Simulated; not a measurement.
The system is Al, space group Fm-3m.

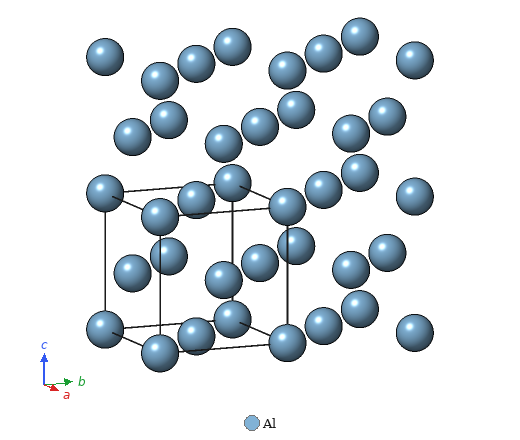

The structure (aluminium light blue). 1×2×2 conventional cells are drawn. Some periodic images of atoms are drawn too.

Symmetry: Fm-3m, No. 225, cubic system. Conventional cell: a = 4.050 Å, b = 4.050 Å, c = 4.050 Å, α = 90.00°, β = 90.00°, γ = 90.00°. Nearest to Al lie 12 Al at 2.86 Å.

```cif
data_structure
_symmetry_space_group_name_H-M 'P 1'
_symmetry_Int_Tables_number 1
_cell_length_a 2.8635
_cell_length_b 2.8635
_cell_length_c 2.8635
_cell_angle_alpha 60.000
_cell_angle_beta 60.000
_cell_angle_gamma 60.000
_cell_volume 16.60
loop_
_atom_site_label
_atom_site_type_symbol
_atom_site_fract_x
_atom_site_fract_y
_atom_site_fract_z
_atom_site_occupancy
Al1 Al 0.00000 0.00000 0.00000 1
```

Computed with an electronic-structure code: DFT, PBE, plane-wave PAW, default files, scalar-relativistic, ground state. Run with cutoff 420 eV, 10×10×10 k-mesh, Fermi-Dirac occupations, smearing width 0.05 eV, k spacing 0.28 Å⁻¹, paw, PAW set soft 2.

**Question.** What does the calculation give for the electronic bands?

The cell holds 3 valence electrons, an odd number, so without spin polarisation at least one band is left partly filled and the system must be a metal. Of the bands kept, 2 cross the Fermi level on this path.

Electronic bands along the path, in eV, zero at the Fermi level; # counts the bands kept:

```tsv
point	#1	#2	#3	#4	#5	#6
Γ	-11.21	12.36	12.36	12.36	13.90	13.90
X	-3.04	-1.73	5.09	5.44	5.44	8.86
W	-0.97	-0.97	0.05	0.94	15.56	15.56
K	-2.00	-1.48	-0.54	6.40	8.01	15.43
Γ	-11.21	12.36	12.36	12.36	13.90	13.90
L	-4.69	-4.50	11.22	11.22	11.22	11.22
U	-2.00	-1.48	-0.54	6.40	8.01	15.43
W	-0.97	-0.97	0.05	0.94	15.56	15.56
L	-4.69	-4.50	11.22	11.22	11.22	11.22
K	-2.00	-1.48	-0.54	6.40	8.01	15.43
jump to U	-2.00	-1.48	-0.54	6.40	8.01	15.43
X	-3.04	-1.73	5.09	5.44	5.44	8.86
```

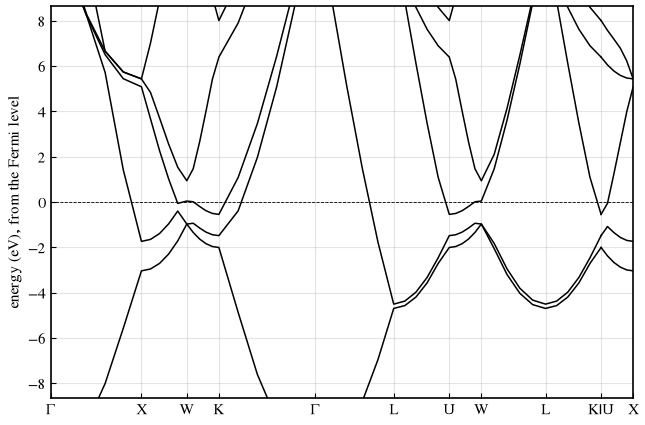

Electronic bands along the path.

Measured cost: 0.28 s on 4 threads of Arm Neoverse V2, shared host (SCF and bands, PBE, Al, 1 atom, k-mesh 10×10×10, cutoff 420 eV).

[Logs are printed without paths, hosts, clocks, repeated set-up lines and the standing remarks that a program may print on its own settings, such as how far it seeks lower states.]

[Hosts, paths, dates, database ids (printed as entryN), source tags and the programs' standing remarks are cut or masked in the printed files.]
